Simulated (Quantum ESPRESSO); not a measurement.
## Band-structure run of ZrB (part 1 of 2)

The run: band-structure run of ZrB (Fm-3m, 2 atoms in the cell). Method and program: Kohn-Sham DFT of a periodic cell, PBEsol, GBRV 1.5 PBEsol, no spin polarisation (Quantum ESPRESSO 7.5).

The structure derives from an entry of the Crystallography Open Database.

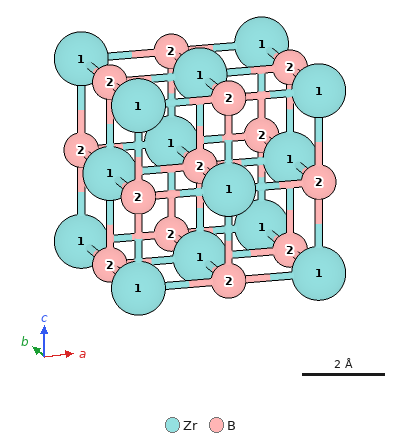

The structure as given in the input (ball-and-stick view of the cell 4 times as large as that of the calculation, set on its symmetry axes, seen slightly off an axis; atoms are numbered from 1 in the order of the input). An atom can appear more than once, as a periodic image.

The input
```
&CONTROL
  calculation = 'scf'
  prefix = 'pwscf'
  outdir = './tmp'
  pseudo_dir = './pseudo'
  tprnfor = .true.
  tstress = .true.
  disk_io = 'low'
/
&SYSTEM
  ibrav = 0
  nat = 2
  ntyp = 2
  ecutwfc = 45
  ecutrho = 360
  nbnd = 13
  occupations = 'smearing'
  smearing = 'fd'
  degauss = 0.00367493
/
&ELECTRONS
  conv_thr = 4d-10
  electron_maxstep = 120
  mixing_beta = 0.5
/
ATOMIC_SPECIES
Zr    91.2240 zr_pbesol_v1.uspp.F.UPF
B     10.8100 b_pbesol_v1.4.uspp.F.UPF
CELL_PARAMETERS angstrom
   0.0000000000    2.3250000000    2.3250000000
   2.3250000000    0.0000000000    2.3250000000
   2.3250000000    2.3250000000    0.0000000000
ATOMIC_POSITIONS crystal
Zr     0.0000000000    0.0000000000    0.0000000000
B      0.5000000000    0.5000000000    0.5000000000
K_POINTS automatic
10 10 10 0 0 0
```

File bands.in
```
&CONTROL
  calculation = 'bands'
  prefix = 'pwscf'
  outdir = './tmp'
  pseudo_dir = './pseudo'
  disk_io = 'low'
  verbosity = 'high'
/
&SYSTEM
  ibrav = 0
  nat = 2
  ntyp = 2
  ecutwfc = 45
  ecutrho = 360
  nbnd = 13
  occupations = 'smearing'
  smearing = 'fd'
  degauss = 0.00367493
/
&ELECTRONS
  conv_thr = 1d-08
  electron_maxstep = 120
  mixing_beta = 0.5
  diago_full_acc = .true.
  startingwfc = 'random'
/
ATOMIC_SPECIES
Zr    91.2240 zr_pbesol_v1.uspp.F.UPF
B     10.8100 b_pbesol_v1.4.uspp.F.UPF
CELL_PARAMETERS angstrom
   0.0000000000    2.3250000000    2.3250000000
   2.3250000000    0.0000000000    2.3250000000
   2.3250000000    2.3250000000    0.0000000000
ATOMIC_POSITIONS crystal
Zr     0.0000000000    0.0000000000    0.0000000000
B      0.5000000000    0.5000000000    0.5000000000
K_POINTS crystal
60
 0.0000000000  0.0000000000  0.0000000000 1
 0.0625000000  0.0000000000  0.0625000000 1
 0.1250000000  0.0000000000  0.1250000000 1
 0.1875000000  0.0000000000  0.1875000000 1
 0.2500000000  0.0000000000  0.2500000000 1
 0.3125000000  0.0000000000  0.3125000000 1
 0.3750000000  0.0000000000  0.3750000000 1
 0.4375000000  0.0000000000  0.4375000000 1
 0.5000000000  0.0000000000  0.5000000000 1
 0.5000000000  0.0625000000  0.5625000000 1
 0.5000000000  0.1250000000  0.6250000000 1
 0.5000000000  0.1875000000  0.6875000000 1
 0.5000000000  0.2500000000  0.7500000000 1
 0.4375000000  0.3125000000  0.7500000000 1
 0.3750000000  0.3750000000  0.7500000000 1
 0.3375000000  0.3375000000  0.6750000000 1
 0.3000000000  0.3000000000  0.6000000000 1
 0.2625000000  0.2625000000  0.5250000000 1
 0.2250000000  0.2250000000  0.4500000000 1
 0.1875000000  0.1875000000  0.3750000000 1
 0.1500000000  0.1500000000  0.3000000000 1
 0.1125000000  0.1125000000  0.2250000000 1
 0.0750000000  0.0750000000  0.1500000000 1
 0.0375000000  0.0375000000  0.0750000000 1
 0.0000000000  0.0000000000  0.0000000000 1
 0.0625000000  0.0625000000  0.0625000000 1
 0.1250000000  0.1250000000  0.1250000000 1
 0.1875000000  0.1875000000  0.1875000000 1
 0.2500000000  0.2500000000  0.2500000000 1
 0.3125000000  0.3125000000  0.3125000000 1
 0.3750000000  0.3750000000  0.3750000000 1
 0.4375000000  0.4375000000  0.4375000000 1
 0.5000000000  0.5000000000  0.5000000000 1
 0.5250000000  0.4500000000  0.5250000000 1
 0.5500000000  0.4000000000  0.5500000000 1
 0.5750000000  0.3500000000  0.5750000000 1
 0.6000000000  0.3000000000  0.6000000000 1
 0.6250000000  0.2500000000  0.6250000000 1
 0.5833333333  0.2500000000  0.6666666667 1
 0.5416666667  0.2500000000  0.7083333333 1
 0.5000000000  0.2500000000  0.7500000000 1
 0.5000000000  0.2857142857  0.7142857143 1
 0.5000000000  0.3214285714  0.6785714286 1
 0.5000000000  0.3571428571  0.6428571429 1
 0.5000000000  0.3928571429  0.6071428571 1
 0.5000000000  0.4285714286  0.5714285714 1
 0.5000000000  0.4642857143  0.5357142857 1
 0.5000000000  0.5000000000  0.5000000000 1
 0.4821428571  0.4821428571  0.5357142857 1
 0.4642857143  0.4642857143  0.5714285714 1
 0.4464285714  0.4464285714  0.6071428571 1
 0.4285714286  0.4285714286  0.6428571429 1
 0.4107142857  0.4107142857  0.6785714286 1
 0.3928571429  0.3928571429  0.7142857143 1
 0.3750000000  0.3750000000  0.7500000000 1
 0.6250000000  0.2500000000  0.6250000000 1
 0.5937500000  0.1875000000  0.5937500000 1
 0.5625000000  0.1250000000  0.5625000000 1
 0.5312500000  0.0625000000  0.5312500000 1
 0.5000000000  0.0000000000  0.5000000000 1
```

Machine: 2 threads of Arm Neoverse V1, 24 GiB of memory available, shared host.

Launched with:
```bash
OMP_NUM_THREADS=1 mpirun -n 2 pw.x -nk 2 -in pw.in > pw.out
OMP_NUM_THREADS=1 mpirun -n 2 pw.x -nk 2 -in bands.in > bands.out
```

What the program printed
```
This program is part of the open-source Quantum ESPRESSO suite
     for quantum simulation of materials; please cite
         "P. Giannozzi et al., J. Phys.:Condens. Matter 21 395502 (2009);
         "P. Giannozzi et al., J. Phys.:Condens. Matter 29 465901 (2017);
         "P. Giannozzi et al., J. Chem. Phys. 152 154105 (2020);
          URL
     in publications or presentations arising from this work. More details at

     Message from routine setup:
     using ibrav=0 with symmetry is DISCOURAGED, use correct ibrav instead

     K-points division:     npool     =       2
     Subspace diagonalization in iterative solution of the eigenvalue problem:
     a serial algorithm will be used

     G-vector sticks info
     --------------------
     sticks:   dense  smooth     PW     G-vecs:    dense   smooth      PW
     Sum         955     475    151                19603     6879    1243

     Using Slab Decomposition

     bravais-lattice index     =            0
     lattice parameter (alat)  =       6.2135  a.u.
     unit-cell volume          =     169.6272 (a.u.)^3
     number of atoms/cell      =            2
     number of atomic types    =            2
     number of electrons       =        15.00
     number of Kohn-Sham states=           13
     kinetic-energy cutoff     =      45.0000  Ry
     charge density cutoff     =     360.0000  Ry
     scf convergence threshold =      4.0E-10
     mixing beta               =       0.5000
     number of iterations used =            8  plain     mixing
     Exchange-correlation= SLA  PW   PSX  PSC
                           (   1   4  10   8   0   0   0)

     celldm(1)=   6.213507  celldm(2)=   0.000000  celldm(3)=   0.000000
     celldm(4)=   0.000000  celldm(5)=   0.000000  celldm(6)=   0.000000

     crystal axes: (cart. coord. in units of alat)
               a(1) = (   0.000000   0.707107   0.707107 )
               a(2) = (   0.707107   0.000000   0.707107 )
               a(3) = (   0.707107   0.707107   0.000000 )

     reciprocal axes: (cart. coord. in units 2 pi/alat)
               b(1) = ( -0.707107  0.707107  0.707107 )
               b(2) = (  0.707107 -0.707107  0.707107 )
               b(3) = (  0.707107  0.707107 -0.707107 )

     PseudoPot. # 1 for Zr read from file:
     zr_pbesol_v1.uspp.F.UPF
     Pseudo is Ultrasoft + core correction, Zval = 12.0
     Generated by new atomic code, or converted to UPF format
     Using radial grid of  887 points,  6 beta functions with:
                l(1) =   0
                l(2) =   0
                l(3) =   1
                l(4) =   1
                l(5) =   2
                l(6) =   2
     Q(r) pseudized with  6 coefficients,  rinner =    1.200   1.200   1.200
                                                       1.200   1.200

     PseudoPot. # 2 for B  read from file:
     b_pbesol_v1.4.uspp.F.UPF
     Pseudo is Ultrasoft + core correction, Zval =  3.0
     Generated by new atomic code, or converted to UPF format
     Using radial grid of  781 points,  4 beta functions with:
                l(1) =   0
                l(2) =   0
                l(3) =   1
                l(4) =   1
     Q(r) pseudized with  8 coefficients,  rinner =    1.100   1.100   1.100

     atomic species   valence    mass     pseudopotential
     Zr               12.00    91.22400     Zr( 1.00)
     B                 3.00    10.81000     B ( 1.00)

     48 Sym. Ops., with inversion, found

   Cartesian axes

     site n.     atom                  positions (alat units)
         1        Zr     tau(   1) = (   0.0000000   0.0000000   0.0000000  )
         2        B      tau(   2) = (   0.7071068   0.7071068   0.7071068  )

     number of k points=    47  Fermi-Dirac smearing, width (Ry)=  0.0037
                       cart. coord. in units 2pi/alat
        k(    1) = (   0.0000000   0.0000000   0.0000000), wk =   0.0020000
        k(    2) = (   0.0707107   0.0707107  -0.0707107), wk =   0.0160000
        k(    3) = (   0.1414214   0.1414214  -0.1414214), wk =   0.0160000
        k(    4) = (   0.2121320   0.2121320  -0.2121320), wk =   0.0160000
        k(    5) = (   0.2828427   0.2828427  -0.2828427), wk =   0.0160000
        k(    6) = (  -0.3535534  -0.3535534   0.3535534), wk =   0.0080000
        k(    7) = (   0.1414214  -0.0000000   0.0000000), wk =   0.0120000
        k(    8) = (   0.2121320   0.0707107  -0.0707107), wk =   0.0480000
        k(    9) = (   0.2828427   0.1414214  -0.1414214), wk =   0.0480000
        k(   10) = (   0.3535534   0.2121320  -0.2121320), wk =   0.0480000
        k(   11) = (  -0.2828427  -0.4242641   0.4242641), wk =   0.0480000
        k(   12) = (  -0.2121320  -0.3535534   0.3535534), wk =   0.0480000
        k(   13) = (  -0.1414214  -0.2828427   0.2828427), wk =   0.0480000
        k(   14) = (  -0.0707107  -0.2121320   0.2121320), wk =   0.0480000
        k(   15) = (   0.0000000  -0.1414214   0.1414214), wk =   0.0240000
        k(   16) = (   0.2828427  -0.0000000   0.0000000), wk =   0.0120000
        k(   17) = (   0.3535534   0.0707107  -0.0707107), wk =   0.0480000
        k(   18) = (   0.4242641   0.1414214  -0.1414214), wk =   0.0480000
        k(   19) = (  -0.2121320  -0.4949747   0.4949747), wk =   0.0480000
        k(   20) = (  -0.1414214  -0.4242641   0.4242641), wk =   0.0480000
        k(   21) = (  -0.0707107  -0.3535534   0.3535534), wk =   0.0480000
        k(   22) = (   0.0000000  -0.2828427   0.2828427), wk =   0.0240000
        k(   23) = (   0.4242641   0.0000000  -0.0000000), wk =   0.0120000
        k(   24) = (   0.4949747   0.0707107  -0.0707107), wk =   0.0480000
        k(   25) = (  -0.1414214  -0.5656854   0.5656854), wk =   0.0480000
        k(   26) = (  -0.0707107  -0.4949747   0.4949747), wk =   0.0480000
        k(   27) = (  -0.0000000  -0.4242641   0.4242641), wk =   0.0240000
        k(   28) = (   0.5656854  -0.0000000   0.0000000), wk =   0.0120000
        k(   29) = (  -0.0707107  -0.6363961   0.6363961), wk =   0.0480000
        k(   30) = (   0.0000000  -0.5656854   0.5656854), wk =   0.0240000
        k(   31) = (  -0.7071068   0.0000000   0.0000000), wk =   0.0060000
        k(   32) = (   0.2828427   0.1414214   0.0000000), wk =   0.0480000
        k(   33) = (   0.3535534   0.2121320  -0.0707107), wk =   0.0960000
        k(   34) = (  -0.2828427  -0.4242641   0.5656854), wk =   0.0960000
        k(   35) = (  -0.2121320  -0.3535534   0.4949747), wk =   0.0480000
        k(   36) = (   0.4242641   0.1414214  -0.0000000), wk =   0.0480000
        k(   37) = (  -0.2121320  -0.4949747   0.6363961), wk =   0.0960000
        k(   38) = (  -0.1414214  -0.4242641   0.5656854), wk =   0.0960000
        k(   39) = (  -0.0707107  -0.3535534   0.4949747), wk =   0.0960000
        k(   40) = (   0.0000000  -0.2828427   0.4242641), wk =   0.0480000
        k(   41) = (  -0.1414214  -0.5656854   0.7071068), wk =   0.0480000
        k(   42) = (  -0.0707107  -0.4949747   0.6363961), wk =   0.0960000
        k(   43) = (   0.0000000  -0.4242641   0.5656854), wk =   0.0480000
        k(   44) = (  -0.7071068   0.1414214   0.0000000), wk =   0.0240000
        k(   45) = (  -0.1414214  -0.4242641   0.7071068), wk =   0.0480000
        k(   46) = (  -0.0707107  -0.3535534   0.6363961), wk =   0.0480000
        k(   47) = (  -0.7071068   0.2828427   0.0000000), wk =   0.0240000

     Dense  grid:    19603 G-vectors     FFT dimensions: (  40,  40,  40)

     Smooth grid:     6879 G-vectors     FFT dimensions: (  27,  27,  27)

     Initial potential from superposition of free atoms

     starting charge      14.9977, renormalised to      15.0000

     negative rho (up, down):  5.885E-02 0.000E+00
     Starting wfcs are   17 randomized atomic wfcs

     Self-consistent Calculation

     iteration #  1     ecut=    45.00 Ry     beta= 0.50
     Davidson diagonalization with overlap
     ethr =  1.00E-02,  avg # of iterations =  2.8

     negative rho (up, down):  5.991E-02 0.000E+00

     total energy              =    -105.47306771 Ry
     estimated scf accuracy    <       0.17906832 Ry

     iteration #  2     ecut=    45.00 Ry     beta= 0.50
     Davidson diagonalization with overlap
     ethr =  1.19E-03,  avg # of iterations =  2.0

     negative rho (up, down):  6.048E-02 0.000E+00

     total energy              =    -105.52378899 Ry
     estimated scf accuracy    <       0.01322404 Ry

     iteration #  3     ecut=    45.00 Ry     beta= 0.50
     Davidson diagonalization with overlap
     ethr =  8.82E-05,  avg # of iterations =  2.2

     negative rho (up, down):  6.107E-02 0.000E+00

     total energy              =    -105.52599633 Ry
     estimated scf accuracy    <       0.00036633 Ry

     iteration #  4     ecut=    45.00 Ry     beta= 0.50
     Davidson diagonalization with overlap
     ethr =  2.44E-06,  avg # of iterations =  3.1

     negative rho (up, down):  6.109E-02 0.000E+00

     total energy              =    -105.52603536 Ry
     estimated scf accuracy    <       0.00004965 Ry

     iteration #  5     ecut=    45.00 Ry     beta= 0.50
     Davidson diagonalization with overlap
     ethr =  3.31E-07,  avg # of iterations =  1.8

     negative rho (up, down):  6.106E-02 0.000E+00

     total energy              =    -105.52604278 Ry
     estimated scf accuracy    <       0.00000083 Ry

     iteration #  6     ecut=    45.00 Ry     beta= 0.50
     Davidson diagonalization with overlap
     ethr =  5.54E-09,  avg # of iterations =  2.8

     negative rho (up, down):  6.105E-02 0.000E+00

     total energy              =    -105.52604329 Ry
     estimated scf accuracy    <       0.00000010 Ry

     iteration #  7     ecut=    45.00 Ry     beta= 0.50
     Davidson diagonalization with overlap
     ethr =  6.43E-10,  avg # of iterations =  1.6

     negative rho (up, down):  6.105E-02 0.000E+00

     total energy              =    -105.52604328 Ry
     estimated scf accuracy    <       0.00000004 Ry
```

The PBEsol band structure behind this (2 atoms in its input) took 13 s on 2 MPI ranks of Arm Neoverse V1. The machine was shared with other jobs, which can slow a run.
